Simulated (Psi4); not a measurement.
# CH2ClI (SMILES ClCI): wB97X/def2-SVPD (core potential)

What is the vertical singlet–triplet gap of CH2ClI at wB97X/def2-SVPD (core potential)? Input form: a QCSchema input.

Program for the calculation: Psi4 1.11.

1 further run of the same task is left out (set aside as unsound or not needed).

**What is known from experiment.**

Chloroiodomethane has been studied in the gas phase by photoionisation. Mass-analysed threshold ionisation in earlier work gave an adiabatic ionisation energy of 9.7506 ± 0.0006 eV [1]. The onset of the parent-ion yield, measured with synchrotron radiation on an effusive beam at 298 K, is 9.71 ± 0.01 eV [1]. The source regards the two as consistent [1], though they differ by 0.04 eV, more than the stated uncertainties. The electron is removed from the iodine nonbonding orbitals, leaving the cation in its ground state [1].

Photoionisation efficiency curves from the same beam experiment gave appearance energies for the fragment ions. Loss of iodine, forming CH₂Cl⁺, begins at 10.79 ± 0.01 eV, and loss of chlorine, forming CH₂I⁺, at 11.66 ± 0.03 eV [1]. The source attributes the former to direct breaking of the C–I bond [1]. Spin–orbit coupling in the free iodine atom lowers this threshold by roughly 0.3 eV relative to a calculation that omits it.

I⁺ appears at 13.15 ± 0.19 eV and ICl⁺ at 15.01 ± 0.02 eV [1]. Both lie above the adiabatic thresholds calculated for barrierless dissociation, ICl⁺ by much the more [1], and they are upper limits to the reaction energies.

For the electronic ground state, earlier experimental work gave a C–Cl length of 1.774 Å, a C–I length of 2.137 Å and a Cl–C–I angle of 112.5° [1].

Sources

[1] "VUV Photofragmentation of Chloroiodomethane: The Iso-CH2I–Cl and Iso-CH2Cl–I Radical Cation Formation" (2020, doi:10.1021/acs.jpca.0c05754)

This is context; the session makes no direct comparison.

## Step 1: Starting point

CH2ClI: 5 atoms, total charge 0, spin state singlet. As SMILES, `ClCI`. The coordinates come from a PBE0-D4/def2-TZVP relaxation.

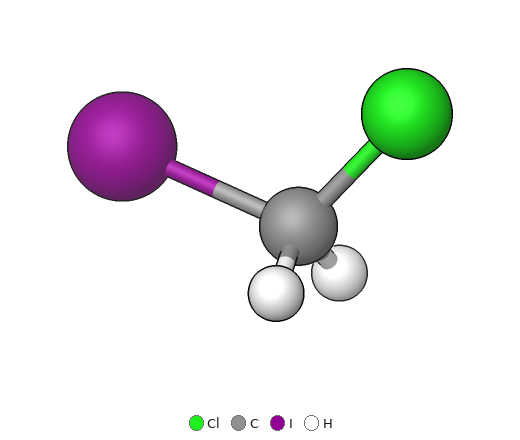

Viewed from a chosen angle; chlorine green, carbon grey, iodine purple, hydrogen white.

## Step 2: Energy and forces at wB97X/def2-SVPD (core potential)

The input, ch2cli.json:

```json
{
  "schema_name": "qcschema_input",
  "schema_version": 1,
  "molecule": {
    "schema_name": "qcschema_molecule",
    "schema_version": 2,
    "symbols": ["Cl", "C", "I", "H", "H"],
    "geometry": [-2.8006875, 0.36615333, 1.64037676, -0.11457409, 0.19301663, -0.29307762, 2.93638873, -1.89048202, 1.3282318, 0.58727019, 2.08822296, -0.63462672, -0.60835953, -0.7569109, -2.04090421],
    "molecular_charge": 0,
    "molecular_multiplicity": 1,
    "fix_symmetry": "c1"
  },
  "driver": "gradient",
  "model": {
    "method": "wb97x",
    "basis": "def2-SVPD"
  },
  "keywords": {
    "puream": true,
    "e_convergence": 1e-09,
    "d_convergence": 1e-08,
    "scf_type": "pk",
    "dft_radial_points": 99,
    "dft_spherical_points": 590
  }
}
```

On the command line:

```
$ psi4 --qcschema ch2cli.json -n 1 --memory 2200MB
```

stdout:

```text
[...]
    !!!  WARNING: ECP capability is in beta. Please check occupations closely.  !!!
[...]
  Running in c1 symmetry.
[...]
  Nuclear repulsion =  160.591349074183597
[...]
  Multiplicity = 1
[...]
  Nalpha       = 25
  Nbeta        = 25
[...]
    Number of basis functions: 98
[...]
   @RKS iter   1:  -796.64831801506932   -2.00191e+00   8.37130e-03 DIIS/ADIIS
[...]
   @RKS iter  13:  -797.07053759608732   -7.95808e-12   3.16553e-09 DIIS
[...]
    Orbital Energies [Eh]
    ---------------------
    Doubly Occupied:
       1A   -101.501241     2A    -10.384613     3A     -9.570465
       4A     -7.339570     5A     -7.328552     6A     -7.328221
       7A     -6.957791     8A     -4.994478     9A     -4.977923
      10A     -4.977586    11A     -2.049448    12A     -2.044566
      13A     -2.044269    14A     -2.030449    15A     -2.030446
      16A     -1.017444    17A     -0.866868    18A     -0.764904
      19A     -0.604810    20A     -0.563142    21A     -0.515857
      22A     -0.426592    23A     -0.412601    24A     -0.366286
      25A     -0.365499
[...]
  @RKS Final Energy:  -797.07053759608732
   => Energetics <=
    Nuclear Repulsion Energy =            160.5913490741835972
    One-Electron Energy =               -1524.9367804557632553
    Two-Electron Energy =                 608.6204763125472255
    DFT Exchange-Correlation Energy =     -41.3455825270549227
    Empirical Dispersion Energy =           0.0000000000000000
    VV10 Nonlocal Energy =                  0.0000000000000000
    Total Energy =                       -797.0705375960873198
[...]
 Multipole Moments:
 ------------------------------------------------------------------------------------
     Multipole            Electronic (a.u.)      Nuclear  (a.u.)        Total (a.u.)
 ------------------------------------------------------------------------------------
 L = 1.  Multiply by 2.5417464519 to convert [e a0] to [Debye]
 Dipole X            :         52.7393421          -52.6038007            0.1355414
 Dipole Y            :        -24.7774233           24.9717911            0.1943678
 Dipole Z            :          5.2895511           -5.7980281           -0.5084770
 Magnitude           :                                                    0.5609805
[...]
  -Total Gradient:
     Atom            X                  Y                   Z
    ------   -----------------  -----------------  -----------------
       1        0.003670632370    -0.000406190240    -0.002299604616
       2       -0.003560762269     0.003694445070    -0.004439378622
       3       -0.002356792439     0.001824549120    -0.001687650067
       4       -0.000951735000    -0.006024601935     0.002070706564
       5        0.002241833445     0.001576012009     0.005825615410
[...]
```

The result, in JSON:

```text
{
 "driver": "gradient",
 "model": {
  "method": "wb97x",
  "basis": "def2-SVPD"
 },
 "success": true,
 "return_result": [0.0036706323704107646, -0.0004061902401847686, -0.002299604616064793, -0.003560762268560988, 0.0036944450696797665, -0.0044393786219583675, -0.0023567924388465528, 0.001824549119694624, -0.0016876500671376415, -0.0009517349995594032, -0.006024601935233215, 0.002070706563554993, 0.0022418334452341745, 0.0015760120093870622, 0.005825615410438217],
 "properties": {
  "calcinfo_nbasis": 98,
  "calcinfo_nmo": 98,
  "calcinfo_nalpha": 25,
  "calcinfo_nbeta": 25,
  "calcinfo_natom": 5,
  "nuclear_repulsion_energy": 160.5913490741836,
  "return_energy": -797.0705375960873,
  "return_gradient": [0.0036706323704107646, -0.0004061902401847686, -0.002299604616064793, -0.003560762268560988, 0.0036944450696797665, -0.0044393786219583675, -0.0023567924388465528, 0.001824549119694624, -0.0016876500671376415, -0.0009517349995594032, -0.006024601935233215, 0.002070706563554993, 0.0022418334452341745, 0.0015760120093870622, 0.005825615410438217],
  "scf_one_electron_energy": -1524.9367804557633,
  "scf_two_electron_energy": 608.6204763125472,
  "scf_xc_energy": -41.34558252705492,
  "scf_dipole_moment": [0.13554139995605397, 0.1943678205209345, -0.5084769651515586],
  "scf_total_energy": -797.0705375960873,
  "scf_total_gradient": [0.0036706323704107646, -0.0004061902401847686, -0.002299604616064793, -0.003560762268560988, 0.0036944450696797665, -0.0044393786219583675, -0.0023567924388465528, 0.001824549119694624, -0.0016876500671376415, -0.0009517349995594032, -0.006024601935233215, 0.002070706563554993, 0.0022418334452341745, 0.0015760120093870622, 0.005825615410438217],
  "scf_iterations": 13
 }
}
```

It took 19 s on 1 thread of AMD EPYC 9R45 (Zen 5), shared host; peak memory 1.2 GiB.

## Step 3: The triplet, same level

The input, ch2cli.json:

```json
{
 "schema_name": "qcschema_input",
 "schema_version": 1,
 "molecule": {
  "schema_name": "qcschema_molecule",
  "schema_version": 2,
  "symbols": ["Cl", "C", "I", "H", "H"],
  "geometry": [-2.8006875, 0.36615333, 1.64037676, -0.11457409, 0.19301663, -0.29307762, 2.93638873, -1.89048202, 1.3282318, 0.58727019, 2.08822296, -0.63462672, -0.60835953, -0.7569109, -2.04090421],
  "molecular_charge": 0,
  "molecular_multiplicity": 3,
  "fix_symmetry": "c1"
 },
 "driver": "gradient",
 "model": {
  "method": "wb97x",
  "basis": "def2-SVPD"
 },
 "keywords": {
  "reference": "uks",
  "puream": true,
  "e_convergence": 1e-09,
  "d_convergence": 1e-08,
  "scf_type": "pk",
  "dft_radial_points": 99,
  "dft_spherical_points": 590,
  "maxiter": 100,
  "scf_properties": ["QUADRUPOLE", "MULLIKEN_CHARGES", "DIPOLE"]
 }
}
```

On the command line:

```
$ psi4 --qcschema ch2cli.json -n 1 --memory 2200MB
```

stdout, shortened:

```text
[...]
  Running in c1 symmetry.
[...]
  Nuclear repulsion =  160.591349074183597
[...]
  Multiplicity = 3
[...]
  Nalpha       = 26
  Nbeta        = 24
[...]
    Number of basis functions: 98
[...]
   @UKS iter   1:  -796.14322978912855   -1.49682e+00   1.03675e-02 DIIS/ADIIS
[...]
   @UKS iter  25:  -796.91040064711308   -1.74964e-10   4.72533e-09 DIIS
[...]
   @S^2 Observed:                2.006612011E+00
[...]
  @UKS Final Energy:  -796.91040064711308
   => Energetics <=
    Nuclear Repulsion Energy =            160.5913490741835972
    One-Electron Energy =               -1524.4608863912701509
    Two-Electron Energy =                 608.3260301355484216
    DFT Exchange-Correlation Energy =     -41.3668934655750320
    Empirical Dispersion Energy =           0.0000000000000000
    VV10 Nonlocal Energy =                  0.0000000000000000
    Total Energy =                       -796.9104006471130788
[...]
 Multipole Moments:
 ------------------------------------------------------------------------------------
     Multipole            Electronic (a.u.)      Nuclear  (a.u.)        Total (a.u.)
 ------------------------------------------------------------------------------------
 L = 1.  Multiply by 2.5417464519 to convert [e a0] to [Debye]
 Dipole X            :         53.1574361          -52.6038007            0.5536354
 Dipole Y            :        -24.9862874           24.9717911           -0.0144963
 Dipole Z            :          5.3566551           -5.7980281           -0.4413730
 Magnitude           :                                                    0.7081895
 L = 2.  Multiply by 1.3450342976 to convert [e a0^2] to [Debye ang]
 Quadrupole XX       :       -431.6205996          392.4522183          -39.1683813
 Quadrupole XY       :        164.0634224         -161.5880014            2.4754210
[...]
  Mulliken Charges: (a.u.)
   Center  Symbol    Alpha    Beta     Spin     Total
[...]
  -Total Gradient:
     Atom            X                  Y                   Z
    ------   -----------------  -----------------  -----------------
       1        0.012218982531    -0.002538109905    -0.005254129624
       2        0.065512107547    -0.039309150348     0.023836979709
       3       -0.075436847252     0.049871433103    -0.036761025372
       4       -0.004097911233    -0.010611171506     0.005679117638
       5        0.001535698356     0.002796032657     0.012303982093
[...]
```

The result, in JSON:

```text
{
 "driver": "gradient",
 "model": {
  "method": "wb97x",
  "basis": "def2-SVPD"
 },
 "success": true,
 "return_result": [0.012218982530520617, -0.002538109905073721, -0.005254129624375589, 0.06551210754657813, -0.03930915034779667, 0.023836979708808617, -0.07543684725152851, 0.049871433102998346, -0.036761025371569576, -0.0040979112330728484, -0.01061117150609217, 0.005679117638006118, 0.0015356983556730902, 0.0027960326570801303, 0.012303982093358229],
 "properties": {
  "calcinfo_nbasis": 98,
  "calcinfo_nmo": 98,
  "calcinfo_nalpha": 26,
  "calcinfo_nbeta": 24,
  "calcinfo_natom": 5,
  "nuclear_repulsion_energy": 160.5913490741836,
  "return_energy": -796.9104006471131,
  "return_gradient": [0.012218982530520617, -0.002538109905073721, -0.005254129624375589, 0.06551210754657813, -0.03930915034779667, 0.023836979708808617, -0.07543684725152851, 0.049871433102998346, -0.036761025371569576, -0.0040979112330728484, -0.01061117150609217, 0.005679117638006118, 0.0015356983556730902, 0.0027960326570801303, 0.012303982093358229],
  "scf_one_electron_energy": -1524.4608863912702,
  "scf_two_electron_energy": 608.3260301355484,
  "scf_xc_energy": -41.36689346557503,
  "scf_dipole_moment": [0.5536354047166725, -0.014496284300275164, -0.4413729762785765],
  "scf_total_energy": -796.9104006471131,
  "scf_total_gradient": [0.012218982530520617, -0.002538109905073721, -0.005254129624375589, 0.06551210754657813, -0.03930915034779667, 0.023836979708808617, -0.07543684725152851, 0.049871433102998346, -0.036761025371569576, -0.0040979112330728484, -0.01061117150609217, 0.005679117638006118, 0.0015356983556730902, 0.0027960326570801303, 0.012303982093358229],
  "scf_iterations": 25
 }
}
```

Run time: 38 s. Hardware: 1 thread of AMD EPYC 9R45 (Zen 5), shared host; peak memory 1.2 GiB.

## Step 4: Results

At wB97X/def2-SVPD (core potential):

| quantity | value |
| --- | --- |
| singlet: total energy | -797.07054 Eh |
| singlet: dipole moment | 1.43 D |
| singlet: HOMO energy | -9.95 eV |
| singlet: LUMO energy | 0.52 eV |
| singlet: HOMO–LUMO gap | 10.46 eV |
| singlet: largest force on an atom | 0.349 eV/Å |
| triplet: total energy | -796.91040 Eh |
| triplet: dipole moment | 1.80 D |
| triplet: HOMO energy (highest over α and β) | -5.75 eV |
| triplet: LUMO energy (lowest over α and β) | -4.07 eV |
| triplet: ⟨S²⟩ | 2.007 |
| triplet: largest force on an atom | 5.020 eV/Å |
| vertical energy of the triplet above the singlet | 4.358 eV |

In words: At this shape the triplet lies 4.36 eV (420 kJ/mol) above the singlet. The largest force (singlet) is 0.35 eV/Å: the shape isn't a stationary point for this species at this level. Mulliken charges (triplet) run from -0.35 on Cl1 to +0.28 on I3; in a basis this large or diffuse they mean little.
